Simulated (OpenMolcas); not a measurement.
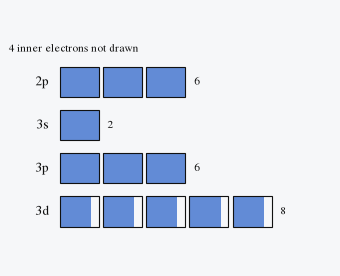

Fig. 1: The outer shells of the leading configuration of the lowest level: a box for each of the 2l + 1 orbitals, shaded by the share of the shell that is filled, with the electron count at the right.

**Run report: Cu³⁺, multiconfigurational calculation**

System: Cu³⁺, among 8 point charges of −1.6 e at 2.06 Å, cube (Oh), whose field is part of the energies.
Method: state-averaged SS-CASPT2, IPEA shift 0.25, imaginary shift 0.1 hartree, closed shells 3s 3p correlated, active space 8 electrons in the shell 3d, basis ANO-RCC-VDZP, DKH2 scalar Hamiltonian, spin-orbit coupling by RASSI with atomic mean-field integrals (OpenMolcas).

### Log (extracts)
```
--- CASPT2 ---
Orbital specifications:
      -----------------------

      Symmetry species                           1   2
                                                ag  au
      Frozen orbitals                            2   3
      Inactive orbitals                          1   3
      Active orbitals                            5   0
      Secondary orbitals                         7  13
      Deleted orbitals                           0   0
      Number of basis functions                 15  19
Type of calculation                        SS-CASPT2
      Fock operator                              state-specific
      IPEA shift                                 0.25
      Real shift                                 0.00
      Imaginary shift                            0.10
      The input orbitals will be transformed to quasi-canonical
Reference energy:       -1660.7826028105
      E2 (Non-variational):      -0.4157395115
      Shift correction:          -0.0000771028
      E2 (Variational):          -0.4158166143
      Total energy:           -1661.1984194248
      Residual norm:              0.0000000366
      Reference weight:           0.95045
      Contributions to the CASPT2 correlation energy
      Active & Virtual Only:         -0.2012953939
      One Inactive Excited:          -0.1653052602
      Two Inactive Excited:          -0.0491388574
Reference energy:       -1660.7826028105
      E2 (Non-variational):      -0.4162550009
      Shift correction:          -0.0000775291
      E2 (Variational):          -0.4163325300
      Total energy:           -1661.1989353405
      Residual norm:              0.0000000508
      Reference weight:           0.95030
      Contributions to the CASPT2 correlation energy
      Active & Virtual Only:         -0.2016403500
      One Inactive Excited:          -0.1654507666
      Two Inactive Excited:          -0.0491638843
::    CASPT2 Root  1     Total energy:  -1661.19841942
::    CASPT2 Root  2     Total energy:  -1661.19893534
::    CASPT2 Root  3     Total energy:  -1661.19937514
::    CASPT2 Root  4     Total energy:  -1661.19418956
::    CASPT2 Root  5     Total energy:  -1661.19328705
::    CASPT2 Root  6     Total energy:  -1661.19211899
::    CASPT2 Root  7     Total energy:  -1661.18097939
::    CASPT2 Root  8     Total energy:  -1661.10705437
::    CASPT2 Root  9     Total energy:  -1661.10710489
::    CASPT2 Root 10     Total energy:  -1661.10711986
--- CASPT2 ---
Orbital specifications:
      -----------------------

      Symmetry species                           1   2
                                                ag  au
      Frozen orbitals                            2   3
      Inactive orbitals                          1   3
      Active orbitals                            5   0
      Secondary orbitals                         7  13
      Deleted orbitals                           0   0
      Number of basis functions                 15  19
Type of calculation                        SS-CASPT2
      Fock operator                              state-specific
      IPEA shift                                 0.25
      Real shift                                 0.00
      Imaginary shift                            0.10
      The input orbitals will be transformed to quasi-canonical
Reference energy:       -1660.6967746916
      E2 (Non-variational):      -0.4332314199
      Shift correction:          -0.0000841046
      E2 (Variational):          -0.4333155246
      Total energy:           -1661.1300902162
      Residual norm:              0.0000000292
      Reference weight:           0.94720
      Contributions to the CASPT2 correlation energy
      Active & Virtual Only:         -0.2079856441
      One Inactive Excited:          -0.1678066348
      Two Inactive Excited:          -0.0574391411
Reference energy:       -1660.6967746916
      E2 (Non-variational):      -0.4332244488
      Shift correction:          -0.0000841231
      E2 (Variational):          -0.4333085720
      Total energy:           -1661.1300832636
      Residual norm:              0.0000000288
      Reference weight:           0.94720
      Contributions to the CASPT2 correlation energy
      Active & Virtual Only:         -0.2080101285
      One Inactive Excited:          -0.1677735955
      Two Inactive Excited:          -0.0574407248
::    CASPT2 Root  1     Total energy:  -1661.13009022
::    CASPT2 Root  2     Total energy:  -1661.13008326
::    CASPT2 Root  3     Total energy:  -1661.13016866
::    CASPT2 Root  4     Total energy:  -1661.12584261
::    CASPT2 Root  5     Total energy:  -1661.12585495
::    CASPT2 Root  6     Total energy:  -1661.07870586
::    CASPT2 Root  7     Total energy:  -1661.07870324
::    CASPT2 Root  8     Total energy:  -1661.07867998
::    CASPT2 Root  9     Total energy:  -1661.07003852
::    CASPT2 Root 10     Total energy:  -1661.07006657
::    CASPT2 Root 11     Total energy:  -1661.07008411
::    CASPT2 Root 12     Total energy:  -1661.07377903
::    CASPT2 Root 13     Total energy:  -1661.07378725
::    CASPT2 Root 14     Total energy:  -1661.07330769
::    CASPT2 Root 15     Total energy:  -1660.91843951
```

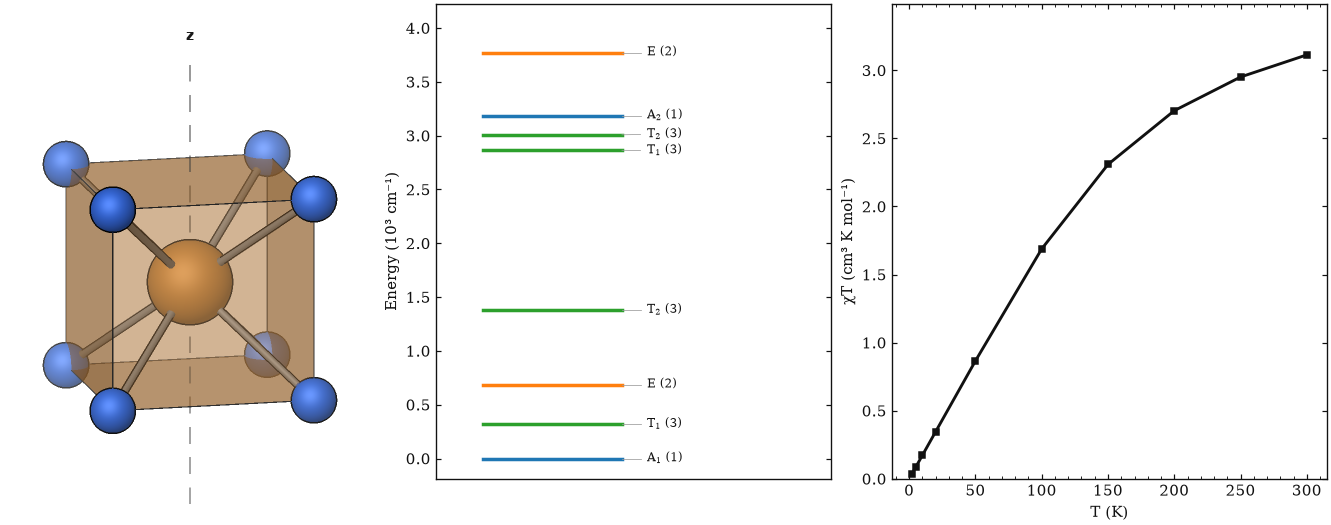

Fig. 2: Cu³⁺ (3d⁸) among 8 point charges of −1.6 e at 2.06 Å, arranged as: cube (Oh), with its levels and susceptibility. Labels give the representation in O, Td, D4 or D3 as the site allows (double group for half-integer spin) where it could be assigned and, in brackets, the degeneracy; spin-free states, where drawn, share the zero of the spin-orbit levels. Powder susceptibility by Van Vleck's formula. The ground level is A₁, non-degenerate, 100 % from states of spin multiplicity 3. The next level lies at 318 cm⁻¹ (T₁). χT is 0.0347 cm³ K mol⁻¹ at 2 K and 3.11 at 300 K, an effective moment of 4.99 μB.

### Input
```
&GATEWAY
Coord
1

Cu 0.0 0.0 0.0
Basis=ANO-RCC-VDZP
Group=XYZ
NoMove
AngMom=0.0 0.0 0.0
AMFI
XField
4 Angstrom 0
1.189342 1.189342 1.189342 -1.600000
1.189342 1.189342 -1.189342 -1.600000
1.189342 -1.189342 1.189342 -1.600000
1.189342 -1.189342 -1.189342 -1.600000
&SEWARD
&RASSCF
FileOrb=start.orb
Symmetry=1
Spin=3
nActEl=8 0 0
Inactive=3 6
Ras2=5 0
CIRoot=10 10 1
SDav=10
CIMx=300
Iter=120 100
PrWF=0.3
OrbListing=Nothing
MaxOrb=0
>>> COPY $Project.JobIph JOB001
&RASSCF
FileOrb=start.orb
Symmetry=1
Spin=1
nActEl=8 0 0
Inactive=3 6
Ras2=5 0
CIRoot=15 15 1
SDav=15
CIMx=300
Iter=120 100
PrWF=0.3
OrbListing=Nothing
MaxOrb=0
>>> COPY $Project.JobIph JOB002
&RASSI
NrOfJobIphs=2 10 15
1 2 3 4 5 6 7 8 9 10
1 2 3 4 5 6 7 8 9 10 11 12 13 14 15
IphNames
JOB001
JOB002
EJob
SpinOrbit
DIPRint=1.0
SOCoupling=1000.0
Subsets=2
Property=9
'ANGMOM' 1 'ANGMOM' 2 'ANGMOM' 3 'MLTPL  1' 1 'MLTPL  1' 2 'MLTPL  1' 3
'AMFI' 1 'AMFI' 2 'AMFI' 3
SOProperty=3
'ANGMOM' 1 'ANGMOM' 2 'ANGMOM' 3
>>> COPY JOB001 $Project.JobIph
&CASPT2
Multistate=10 1 2 3 4 5 6 7 8 9 10
NoMult
Frozen=2 3
IPEA=0.25
Imaginary=0.1
MaxIter=60
WThr=0.0 0.3 0.05
PrWF=0.5
NoMix
>>> COPY JOB002 $Project.JobIph
&CASPT2
Multistate=15 1 2 3 4 5 6 7 8 9 10 11 12 13 14 15
NoMult
Frozen=2 3
IPEA=0.25
Imaginary=0.1
MaxIter=60
WThr=0.0 0.3 0.05
PrWF=0.5
NoMix
```

The file start.orb holds starting orbitals from an earlier step. A driver script formed the levels outside the program, from RASSI's spin-orbit matrix and the CASPT2 energies (for multi-state variants, the effective Hamiltonian), averaged over the components of each term or state. The log and the time are those of the CASPT2 step.

Command:
```bash
OMP_NUM_THREADS=1 MOLCAS_MEM=1689 MOLCAS_PROJECT=a pymolcas a.inp > a.log  # once for each step of the input, in one work folder
```

### Key numbers

```
                                 quantity                                                                 value
                                  outcome              converged; degenerate states are split by up to 454 cm⁻¹
      energy of the lowest spin-free term                                                   −1661.19891 hartree
    energy of the lowest spin-orbit level                                                   −1661.20554 hartree
                CASPT2 correlation energy                                                       −0.4163 hartree
largest spread among components of a term                                                            454.4 cm⁻¹
                  lowest reference weight                                                                 0.943
                                 hardware  1 thread of Arm Neoverse V1, 24 GiB of memory available, shared host
                                wall time                                                                 1.8 s
```

### Notes

The components of ³T2, which symmetry makes degenerate, are split by 454 cm⁻¹ in CASPT2, and those of 1 more by over 50 cm⁻¹. This is an artefact; the levels of such states rest on averages and are uncertain by about as much. To bear in mind: point charges lack covalency, field too small at true ligand charges.
